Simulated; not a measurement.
# The band structure of WI₂O₂, by element

WI₂O₂, orthorhombic, space group Immm (No. 71), a = 3.748 Å, b = 3.905 Å and c = 16.628 Å. Calculated with the PBEsol functional and spin–orbit coupling (a plane-wave cutoff of 420 eV and 10 × 10 × 10 k-points). The size of the dots shows how much of each state lies on each element, as shares of the weight projected on atoms.

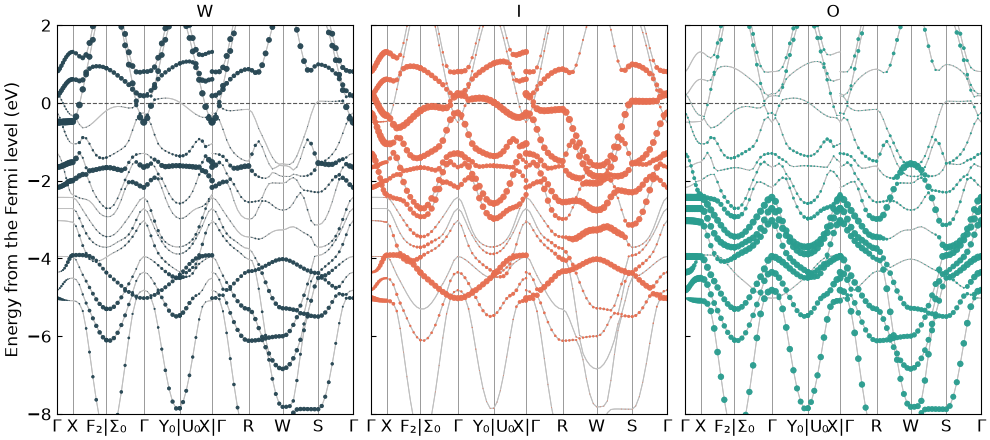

Within 0.3 eV of the Fermi level the states on these lines have 82 % of their weight on I, 15 % on W and 3 % on O.

The run (SCF, bands and DOS, PBEsol, spin-orbit, WI2O2, 5 atoms, k-mesh 10×10×10, cutoff 420 eV, dense mesh 16×16×16) took 6.1 min on 4 threads of Intel Xeon 6975P-C (Granite Rapids), shared host.
